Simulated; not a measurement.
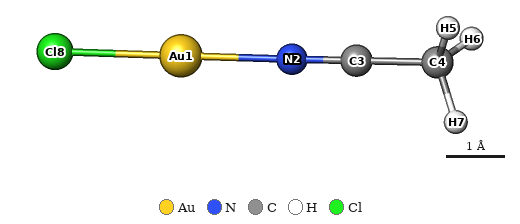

The input geometry (ball-and-stick view, seen at a tilt; atoms are numbered from 1 in the order of the input). Sticks mark near contacts. Bond lengths as drawn: Au–Cl 2.25 Å, Au–N 1.98 Å, C–C 1.45 Å, C–H 1.10 Å and C–N 1.15 Å.

# C2H3AuClN (charge −1): single-point calculation

System: C2H3AuClN (Au(NCMe)Cl), charge −1, multiplicity 2.
Method: UKS PBE-D4/def2-TZVPD.

The geometry comes from this level: PBE0-D4/def2-SVP.

Input
```yaml
crystal:
  periodic: [false, false, false]
  atoms:
    - {symbol: Au, position_ang: [-0.011572, 0.002647, -2.790472]}
    - {symbol: N, position_ang: [-0.011550, -0.007010, -0.807598]}
    - {symbol: C, position_ang: [-0.003527, -0.004459, 0.345555]}
    - {symbol: C, position_ang: [0.006355, -0.002739, 1.791828]}
    - {symbol: H, position_ang: [0.270351, 0.998079, 2.163551]}
    - {symbol: H, position_ang: [0.744717, -0.728713, 2.162332]}
    - {symbol: H, position_ang: [-0.987990, -0.276079, 2.173958]}
    - {symbol: Cl, position_ang: [-0.006775, 0.018274, -5.039134]}
basis:
  gaussian: {orbitals: def2-TZVPD, initial_orbitals: start.molden}
total_charge: -1
magnetization: {spin_polarized: true, initial_magnetization: 1}
hamiltonian: {xc: pbe, dispersion: d4}
scf: {omitted_lower_state_checks: [starts]}
output: {orbitals: {seedname: orbitals}}
```

Run on 4 threads of Arm Neoverse V2, 23 GiB of memory available, shared host.

Launch command:
```bash
dft run in.yaml --threads 4 --pin off --events-out ev --progress --plain --max-ram 3916MiB
```

What the program printed
```
Functional definition: PBE
  name "PBE"
  cite "Perdew, Burke & Ernzerhof, Phys. Rev. Lett. 77, 3865 (1996) doi:10.1103/PhysRevLett.77.3865"
  parent pbe
  parameter kappa = 0.804
  parameter beta = 0.06672455060314922
  exchange = pbe_x(kappa = kappa, mu = beta*pi^2/3)
  correlation = pbe_c(beta = beta)
these checks for a lower state are left out or cut short: starts
1328 factors; their error is unknown
mean field evaluation 1: about -19823.7583 eV, gradient 8.4e0 eV
mean field evaluation 2: about -19823.9080 eV, gradient 2.4e-1 eV
mean field evaluation 4: about -19823.8858 eV, gradient 9.5e-2 eV
mean field evaluation 8: about -19823.8859 eV, gradient 3.8e-4 eV
mean field evaluation 16: about -19823.8859 eV, gradient 2.0e-5 eV
a density is far from that of the atoms, so the factors are made again for it
1612 factors; integrals over basis functions are off by at most 1.1e-3 eV
mean field -19823.88586628 eV, -728.5143684733 hartree, gradient 4.5e-6 eV, S^2 0.750170; 0 other end points of the search recorded, 0 dependent functions left out
reference -19823.88591597 eV, -728.5143702994 hartree; 30, 29 occupied and 197, 198 virtual orbitals, 1612 factors
Total energy: -19824.08081067 eV, -728.5215325474 hartree
Checks for a lower state left out: starts
```

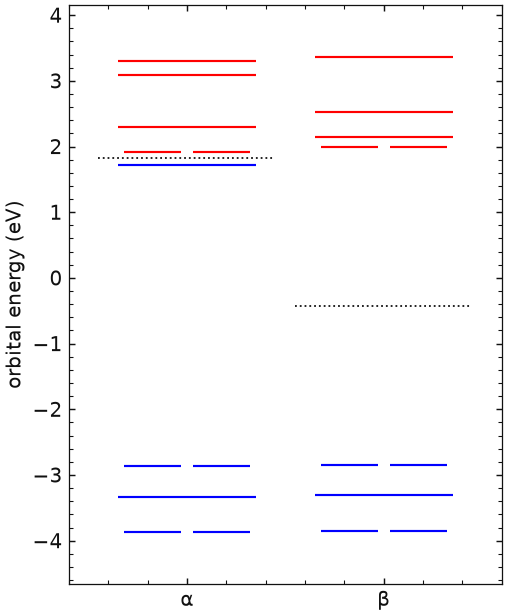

Orbital energies near the frontier for α and β spins; the dotted line parts filled from empty levels, and levels within 0.02 eV of each other stand side by side. α: highest filled 1.72 eV, lowest empty 1.92 eV, 0.20 eV apart; β: highest filled −2.85 eV, lowest empty 2.00 eV, 4.85 eV apart.

Key numbers

```csv
quantity,value
outcome,converged
total energy,−19824.0808 eV
mean-field energy,−19823.8859 eV
dispersion energy,−0.1949 eV
⟨S²⟩,0.750
SCF solution under orbital rotations,stable
HOMO (either spin),1.72 eV
LUMO (either spin),1.92 eV
wall time,22 s (CPU time 85 s)
peak memory,0.65 GiB
```

Notes

The highest filled orbital lies above zero: either the extra electron isn't bound at this level, or the self-interaction error of the functional lifts the level.
